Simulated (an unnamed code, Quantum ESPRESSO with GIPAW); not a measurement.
**Geometry and NMR shieldings of MgO**

Shieldings are sensitive to bond lengths. How much do they change when the atoms and cell of MgO are relaxed?

The geometry is computed with the unnamed code; DFT, PBE, plane-wave PAW, default files, scalar-relativistic, relaxation.

### 1. The structure

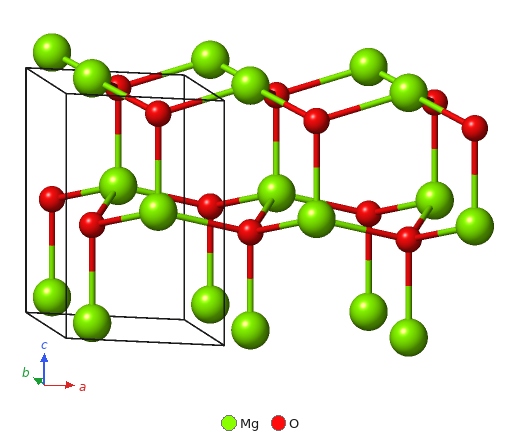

The cell as given, slightly off an axis (magnesium green, oxygen red). 3×2×1 cells are drawn. Some periodic images of atoms are drawn too.

The unnamed code does the relaxation; the shieldings come from Quantum ESPRESSO with GIPAW.

### 2. A first single point

A self-consistent run at fixed geometry supplies the density and the potential.

File input.yaml:

```yaml
crystal:
  lattice:
    - [3.3077869865, 0.0, 0.0]
    - [-1.6538934933, 2.8646275606, 0.0]
    - [0.0, 0.0, 4.98288167]
  atoms:
    - { symbol: Mg, position: [0.6666666667, 0.3333333333, 0.50215974] }
    - { symbol: Mg, position: [0.3333333333, 0.6666666667, 0.00215974] }
    - { symbol: O, position: [0.6666666667, 0.3333333333, 0.90244026] }
    - { symbol: O, position: [0.3333333333, 0.6666666667, 0.40244026] }
kpoints:
  mp_grid: { grid: [6, 6, 4] }
scf:
  occupations: { method: fermi_dirac, width: 0.02 }
hamiltonian:
  xc: pbe
output:
  forces: true
  stress: true
  efg: { quadrupole_moments_barn: { Mg: 0.1994, O: -0.02558 } }
```

Launch:

```bash
> dft run input.yaml --threads 2 --pin off --max-ram 4096MiB --backend cpu --events-out ev --progress --plain --runs-dir out
```

Numbers of over 12 decimals in the logs are rounded to 6 here.

The log of the run:

```text
Engine: dft, aarch64-unknown-linux-gnu
Pseudopotentials: kind: paw
Pseudopotential: Mg, paw, valence charge 10, recommended cutoff 420 eV (normal), Mg.paw
Pseudopotential: O, paw, valence charge 6, recommended cutoff 420 eV (normal), O.paw
Functional definition: PBE
  parameter kappa = 0.804
  parameter beta = 0.066725
  exchange = pbe_x(kappa = kappa, mu = beta*pi^2/3)
  correlation = pbe_c(beta = beta)
Crystal: 4 atoms, lattice volume = 47.216 Å³
Basis set: ecut = 420 eV, 929 PW (Γ), exchange–correlation on 48×48×72 points (8 copies of the dense FFT grid, shifted against one another)
Bands: 20, of which v1, the nominal top of the filled ones, is band 16 counted from 1 (15 counted from 0)
Symmetry: 12 space group operations
Space group: P63mc (ITA 186), of the structure as read, at distance tolerance 3.6e-5 Å
k-points: 21 of 144 (time reversal used)
Non-local potential: Mg, projectors of the file, l = 0: 3, l = 1: 2, l = 2: 1
Non-local potential: O, projectors of the file, l = 0: 2, l = 1: 2, l = 2: 1
PAW form: soft (Blöchl's): semilocal exchange-correlation on the pseudo side does not see the compensation charge
PAW one-centre angular grid: Mg, 110 points (default); XC on 64 Gauss nodes
PAW one-centre angular grid: O, 110 points (default); XC on 64 Gauss nodes
Initial density: superposition of atomic densities (neutral atoms: chi_scale 0, normalization atom), corrected by the library's trained network
Initial wavefunctions: pseudopotential atomic-orbital guess
Functional: x = pbe(κ = 0.804, μ = 0.219515), c = pbe(β = 0.066725)
SCF iter   1: F=—  HF=-4987.991431 eV  |F-HF|=—  |Δ(HF+E_count)|=         —  Δρ=1.19e-3  dr2=4.78e-4  ethr=1.77e-3  ⟨swp⟩=6.2  Hψ=1981  notcnv=0
preconditioner: auto → Resta (q_TF=auto, 2.557 Å⁻¹)  ε∞=3.3  [insulator: Δε(μ)=3.472 eV  Ē_g=14.173 eV  σ=0.020 eV  W_gap=1.00  n_scr=22 (ndim 8)  ℏωp=21.6 eV  f_vac=0.033  D(μ)=0.00/eV (n_scr^D=0)  ε∞_Penn≈3.3]
SCF iter   2: F=—  HF=-4987.990978 eV  |F-HF|=—  |Δ(HF+E_count)|=   4.53e-4  Δρ=4.58e-4  dr2=4.50e-5  ethr=1.49e-6  ⟨swp⟩=2.1  Hψ=967  notcnv=0
SCF iter   3: F=—  HF=-4987.990755 eV  |F-HF|=—  |Δ(HF+E_count)|=   2.23e-4  Δρ=2.58e-4  dr2=2.15e-5  ethr=1.41e-7  ⟨swp⟩=2.1  Hψ=724  notcnv=0
SCF iter   4: F=—  HF=-4987.990766 eV  |F-HF|=—  |Δ(HF+E_count)|=   1.08e-5  Δρ=7.07e-5  dr2=1.37e-6  ethr=6.71e-8  ⟨swp⟩=2.0  Hψ=768  notcnv=0
SCF iter   5: F=—  HF=-4987.990766 eV  |F-HF|=—  |Δ(HF+E_count)|=   7.34e-7  Δρ=3.72e-5  dr2=5.58e-7  ethr=4.30e-9  ⟨swp⟩=2.0  Hψ=756  notcnv=0
SCF iter   6: F=-4987.990767 eV  HF=-4987.990767 eV  |F-HF|=5.70e-9  |Δ(HF+E_count)|=   9.00e-8  Δρ=4.42e-6  dr2=6.46e-9  ethr=3.13e-10  ⟨swp⟩=3.0  Hψ=1707  notcnv=0
SCF 1 converged in 6 iterations: F = -4987.990767 eV  dr2 = 6.46e-9
[...]
SCF converged after 6 iterations
Free energy (F): -4987.990767 eV
Harris-Foulkes:  -4987.990767 eV  (|F-HF|=5.70e-9)
Internal energy: -4987.990767 eV  (E = F + TS)
E sigma→0 (E₀):  -4987.990767 eV
Fermi energy:    6.817363 eV
--- Per-component energies (eV) ---
  E_band       = -668.572317
  E_kinetic    = 508.710607
  E_local      = -3730.516215  (includes V_loc(G=0)·N_el)
  E_nonlocal   = 286.094871
  E_hartree    = 1329.662160
  E_xc         = -209.209968
  E_vxc        = -267.902595  (∫ρ·V_xc dr)
  E_paw        = -899.764403  (= ΣΔE_a)
  E_vpaw       = -124.286899  (= ΣTr[D̂ρ^β])
  E_aug_tail   = 0.004947  (compensation charges beyond the density's cutoff)
  E_ewald      = -2272.972765
  E_smearing   = -0.000000  (= −TS)
  E_closure    = -0.000000  (closes the sum)
  Σ components = -4987.990767   (vs F -4987.990767, Δ=0.00e0)
--- Forces (eV/Å), atoms counted from 1 ---
  atom   1  Mg    -0.00000000    -0.00000000     0.00762494
  atom   2  Mg     0.00000000     0.00000000     0.00762494
  atom   3  O     -0.00000000    -0.00000000    -0.00766301
  atom   4  O     -0.00000000     0.00000000    -0.00766301
  max |Σ_I F_I| component: 7.61e-5 eV/Å
--- Stress (GPa, compression-positive) ---
        3.284860       0.000000       0.000000
       -0.000000       3.284860      -0.000000
        0.000000      -0.000000       3.462015
  P = ⅓ Tr σ = 3.3439 GPa (33.439 kbar)
--- PAW observables at the nuclei: V_zz in 10²¹ V/m², potentials from the cell's mean, atoms counted from 1 ---
  atom   1  Mg V_zz =    +0.774465   η = 0.0000   by run symmetry: allowed   C_q = +3.7341 MHz
            electrostatic potential = -1102.305171 V   contact ρ = none
  atom   2  Mg V_zz =    +0.774465   η = 0.0000   by run symmetry: allowed   C_q = +3.7341 MHz
            electrostatic potential = -1102.305171 V   contact ρ = none
  atom   3  O  V_zz =    -0.240178   η = 0.0000   by run symmetry: allowed   C_q = +0.1486 MHz
            electrostatic potential = -621.587520 V   contact ρ = none
  atom   4  O  V_zz =    -0.240178   η = 0.0000   by run symmetry: allowed   C_q = +0.1486 MHz
            electrostatic potential = -621.587520 V   contact ρ = none
```

Wall time 2.1 s (2 threads of Arm Neoverse N1, shared host); peak memory 0.3 GiB; 3.3 s of CPU time.

The column dr2 measures how far the density is from self-consistency, as an energy; F and HF (Harris–Foulkes) agree once it is small.

| Quantity | Value |
| --- | --- |
| free energy | -4987.9908 eV |
| Fermi energy | 6.817 eV |
| gap by band count | 3.481 eV |
| electrons | 32 |
| symmetry operations | 12 |
| pressure | 3.344 GPa |

At 3.3 GPa the cell is away from the equilibrium volume of this level: left free, it would expand.

### 3. Relaxation

Lattice and positions are set free, within the symmetry that the program keeps.

Changes to input.yaml since step 2:

```diff
@@ -13,8 +13,10 @@
 scf:
-  occupations: { method: fermi_dirac, width: 0.02 }
+  occupations: { method: fixed }
 hamiltonian:
   xc: pbe
+relax:
+  f_tol: 0.015
+  max_steps: 80
+  cell: {}
 output:
   forces: true
-  stress: true
-  efg: { quadrupole_moments_barn: { Mg: 0.1994, O: -0.02558 } }
```

The log of the run:

```text
[...]
Crystal: 4 atoms, lattice volume = 47.216 Å³
Basis set: ecut = 420 eV, 929 PW (Γ), exchange–correlation on 48×48×72 points (8 copies of the dense FFT grid, shifted against one another)
Bands: 20, of which v1, the nominal top of the filled ones, is band 16 counted from 1 (15 counted from 0)
[... 1 set-up line as in the run before ...]
[...]
k-points: 21 of 144 (time reversal used)
[...]
SCF iter   1: F=—  HF=-4987.991432 eV  |F-HF|=—  |Δ(HF+E_count)|=         —  Δρ=1.18e-3  dr2=4.73e-4  ethr=1.77e-3  ⟨swp⟩=4.8  Hψ=1741  notcnv=0  defer=42
[...]
SCF iter   6: F=-4987.990767 eV  HF=-4987.990767 eV  |F-HF|=4.86e-9  |Δ(HF+E_count)|=   1.01e-7  Δρ=4.95e-6  dr2=7.20e-9  ethr=3.13e-10  ⟨swp⟩=3.1  Hψ=1703  notcnv=0
SCF 1 converged in 6 iterations: F = -4987.990767 eV  dr2 = 7.20e-9
[...]
relax step   1: F+E_penalty+E_count = -4987.99076655 eV  Δ(F+E_penalty+E_count) = +0.000e0 eV  max|allowed force component| = 7.643e-3 eV/Å  Δτ_max = 0.0000 Å  P = +3.344 GPa  Ω = 47.216 Å³  (6 SCF iters, dr2 threshold 1.00e-7 eV, accepted)
[...]
relax step   2: F+E_penalty+E_count = -4987.99884952 eV  Δ(F+E_penalty+E_count) = -8.083e-3 eV  max|allowed force component| = 2.470e-2 eV/Å  Δτ_max = 0.0030 Å  P = +1.766 GPa  Ω = 47.818 Å³  energy of the carried Pulay correction = -1.848e-3 eV  (5 SCF iters, dr2 threshold 4.00e-7 eV, accepted)
[...]
relax step   3: F+E_penalty+E_count = -4988.00150870 eV  Δ(F+E_penalty+E_count) = -2.659e-3 eV  max|allowed force component| = 3.201e-2 eV/Å  Δτ_max = 0.0070 Å  P = -0.092 GPa  Ω = 48.597 Å³  energy of the carried Pulay correction = -4.219e-3 eV  (5 SCF iters, dr2 threshold 4.00e-7 eV, accepted)
[...]
relax step   4: F+E_penalty+E_count = -4988.00195273 eV  Δ(F+E_penalty+E_count) = -4.440e-4 eV  max|allowed force component| = 1.204e-3 eV/Å  Δτ_max = 0.0085 Å  P = +0.001 GPa  Ω = 48.623 Å³  energy of the carried Pulay correction = -4.337e-3 eV  (5 SCF iters, dr2 threshold 6.40e-8 eV, accepted)
[...]
relax step   5: F+E_penalty+E_count = -4988.00761290 eV  Δ(F+E_penalty+E_count) = -5.660e-3 eV  max|allowed force component| = 1.039e-3 eV/Å  Δτ_max = 0.0000 Å  P = +0.195 GPa  Ω = 48.623 Å³  stress off target by 3.10e-1 GPa  SCF on the basis re-selected at this cell (its energy is not comparable with the rows above)  (6 SCF iters)
[...]
relax step   6: F+E_penalty+E_count = -4988.00744720 eV  Δ(F+E_penalty+E_count) = +1.657e-4 eV  max|allowed force component| = 3.738e-3 eV/Å  Δτ_max = 0.0017 Å  P = +0.019 GPa  Ω = 48.712 Å³  energy of the carried Pulay correction = -2.713e-4 eV  (4 SCF iters, dr2 threshold 2.41e-7 eV, accepted)
[...]
relax step   7: F+E_penalty+E_count = -4988.00776619 eV  Δ(F+E_penalty+E_count) = -3.190e-4 eV  max|allowed force component| = 3.870e-3 eV/Å  Δτ_max = 0.0000 Å  P = +0.023 GPa  Ω = 48.712 Å³  stress off target by 3.33e-2 GPa  SCF on the basis re-selected at this cell (its energy is not comparable with the rows above)  (6 SCF iters)
[...]
SCF converged after 6 iterations
Free energy (F): -4988.007766 eV
[...]
Internal energy: -4988.007766 eV  (E = F + TS)
E sigma→0 (E₀):  -4988.007766 eV
Fermi energy:    4.688572 eV
[...]
--- Forces (eV/Å), atoms counted from 1 ---
  atom   1  Mg     0.00000000     0.00000000     0.00386589
  atom   2  Mg    -0.00000000    -0.00000000     0.00386589
  atom   3  O      0.00000000     0.00000000    -0.00387385
  atom   4  O     -0.00000000    -0.00000000    -0.00387385
  max |Σ_I F_I| component: 1.59e-5 eV/Å
--- Stress (GPa, compression-positive) ---
        0.033256       0.000000       0.000000
        0.000000       0.033256      -0.000000
        0.000000      -0.000000       0.002805
  P = ⅓ Tr σ = 0.0231 GPa (0.231 kbar)
--- Relaxed structure (5 steps of the walk, 5 accepted, 2 SCFs on fresh bases) ---
  F+E_penalty+E_count = -4988.00776619 eV   max|allowed force component| = 3.870e-3 eV/Å   (the final SCF, on the basis selected at the relaxed cell)
  cell:  # Å, volume = 48.7121 Å³
    - [3.315087, 2.8931246686436328e-11, 5.271828796648109e-18]
    - [-1.657544, 2.870950, -2.5110939756315974e-18]
    - [7.941532869400732e-18, 2.1711911350261836e-19, 5.118187]
  atoms:
    - { symbol: Mg, position: [0.666667, 0.333333, 0.506197] }
    - { symbol: Mg, position: [0.333333, 0.666667, 0.00619735] }
    - { symbol: O, position: [0.666667, 0.333333, 0.898403] }
    - { symbol: O, position: [0.333333, 0.666667, 0.398403] }
```

It took 9.5 s on 2 threads; peak memory 0.3 GiB.

Relaxation path:

| step | energy less that of the first step (eV) | largest force component (eV/Å) | pressure (GPa) | volume (Å³) |
| --- | --- | --- | --- | --- |
| 1 | 0.0000 | 0.0076 | 3.34 | 47.22 |
| 2 | -0.0081 | 0.0247 | 1.77 | 47.82 |
| 3 | -0.0107 | 0.0320 | -0.09 | 48.60 |
| 4 | -0.0112 | 0.0012 | 0.00 | 48.62 |
| 5* | -0.0168 | 0.0010 | 0.19 | 48.62 |
| 6 | -0.0167 | 0.0037 | 0.02 | 48.71 |
| 7* | -0.0170 | 0.0039 | 0.02 | 48.71 |

Relaxation steps marked * repeat the geometry before them on a plane-wave basis chosen anew for their cell, so energy and pressure can jump there.

The run keeps the 12 symmetry operations that it works with, so distortions that break them were not tested.

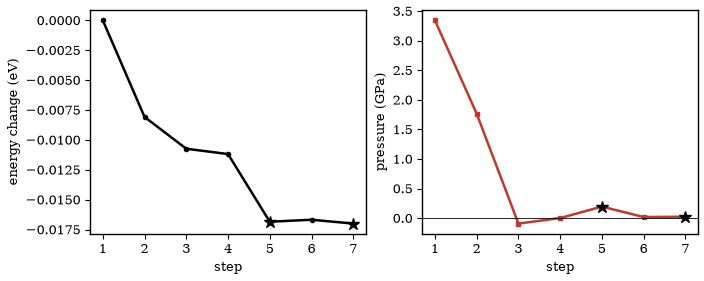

Energy and pressure along the relaxation. Stars mark steps on a basis chosen anew.

| conventional cell, symmetrised | before | after | change |
| --- | --- | --- | --- |
| a (Å) | 3.308 | 3.315 | +0.2 % |
| b (Å) | 3.308 | 3.315 | +0.2 % |
| c (Å) | 4.983 | 5.118 | +2.7 % |
| volume (Å³/atom) | 11.80 | 12.18 | +3.2 % |

The atoms that moved most (Å, as changes of fractional coordinates times the final cell):

| atom | dx | dy | dz | length |
| --- | --- | --- | --- | --- |
| Mg2 | 0.000 | 0.000 | 0.021 | 0.021 |
| O3 | 0.000 | 0.000 | -0.021 | 0.021 |
| O4 | 0.000 | 0.000 | -0.021 | 0.021 |
| Mg1 | 0.000 | 0.000 | 0.021 | 0.021 |

The relaxed structure:

```xyz
4
Lattice="3.3151 0.0000 0.0000 -1.6575 2.8709 0.0000 0.0000 0.0000 5.1182" Properties=species:S:1:pos:R:3 pbc="T T T"
Mg    1.6575    0.9570    2.5908
Mg    0.0000    1.9140    0.0317
O     1.6575    0.9570    4.5982
O     0.0000    1.9140    2.0391
```

The relaxation ends with a largest force component of 0.0039 eV/Å and a pressure of 0.02 GPa.

### 4. Shieldings on the relaxed structure

The current that a uniform magnetic field induces gives the shielding at each nucleus.

pw.x and gipaw.x (a patched development version of Quantum ESPRESSO), PBE, 65 Ry, mesh 6×6×4.

File nmr.in:

```
&inputgipaw
  job = 'nmr'
  prefix = 'x'
  tmp_dir = './tmp/'
  restart_mode = 'from_scratch'
  verbosity = 'low'
  q_gipaw = 0.01
  spline_ps = .true.
  conv_threshold = 1.0d-14
  use_nmr_macroscopic_shape = .false.
  pawproj(1) = .true.
  pawproj(2) = .true.
/
```

Launch:

```bash
> mpirun -np 2 gipaw.x -in nmr.in > nmr.out
```

The log of the run:

```text
[a note of our patched build left out]

     Parallelizing q-star over 1 images

     IMPORTANT: XC functional enforced from input :
     Exchange-correlation= PBE
                           (   1   4   3   4   0   0   0)
     Any further DFT definition will be discarded
     Please, verify this is what you really want

     Check: negative core charge=   -0.000021
[...]
WARNING: some symmetry operations do not permute x, y and z, so the susceptibility and the shape term are
     wrong: all shieldings move alike (in wurtzite BN nosym gave 13 and 6 ppm more at 3 and 6 points an axis).
     Run pw.x with nosym, and raise the mesh until the susceptibility stays

     alpha_pv=    143.7595 eV

     spline_ps is .false., expect some extrapolation errors

     q-space interpolation up to    78.00 Rydberg

     GIPAW job: nmr
     NMR macroscopic correction: no
[...]
Computing the magnetic susceptibility     isolve=0    ethr=  0.1000E-13
     Starting from scratch
     k-point #    1 of    21      pool #  1
[...]
Paramagnetic US L_R Q_R contribution in ppm:

     Atom  1  Mg  pos: (  0.500000  0.288675  0.781522)  para_lq sigma:        -361.85
[...]
Atom  2  Mg  pos: ( -0.000000  0.577350  0.009568)  para_lq sigma:        -361.85
[...]
Atom  3  O   pos: (  0.500000  0.288675  1.387050)  para_lq sigma:        -215.84
[...]
Atom  4  O   pos: ( -0.000000  0.577350  0.615097)  para_lq sigma:        -215.84
[...]
Total NMR chemical shifts in ppm: ---------------------------------------
     (adopting the Simpson convention for anisotropy and asymmetry)-----------

     Atom  1  Mg  pos: (  0.500000  0.288675  0.781522)  Total sigma:         505.94
[...]
Mg      1    anisotropy:    -15.48    eta:    0.0000
[...]
Atom  2  Mg  pos: ( -0.000000  0.577350  0.009568)  Total sigma:         505.94
[...]
Atom  3  O   pos: (  0.500000  0.288675  1.387050)  Total sigma:         201.63
[...]
O       3    anisotropy:      2.55    eta:    0.0000
[...]
Atom  4  O   pos: ( -0.000000  0.577350  0.615097)  Total sigma:         201.63
[...]
```

Hardware: 2 MPI ranks.

Before and after:

| site | atom no. | mean bond before (Å) | after (Å) | σ_iso before (ppm) | after (ppm) |
| --- | --- | --- | --- | --- | --- |
| Mg | 1 | 1.979 | 1.996 | 503.3 | 505.9 |
| O | 3 | 1.979 | 1.996 | 200.9 | 201.6 |

### 5. Results

| Quantity | Value |
| --- | --- |
| σ_iso of Mg | 505.9 ppm |
| σ_iso of O | 201.6 ppm |

What this shows: The largest change of shielding is +2.6 ppm, on Mg. The largest move of an atom is 0.021 Å in the cell's frame. This build of gipaw.x prints that it is not audited and that its numbers are no references by themselves. The session's other runs are not shown; 0 of its 21 runs failed.

[Banner, clock, file and message-heading lines were taken out of the pw.x and gipaw.x logs.]

[Logs are printed without paths, hosts, clocks, repeated set-up lines and the standing remarks that a program may print on its own settings, such as how far it seeks lower states.]

[Hosts, paths, dates, database ids (printed as entryN), source tags and the programs' standing remarks are cut or masked in the printed files.]

[This study's Quantum ESPRESSO runs used a patched development version (8.0dev).]
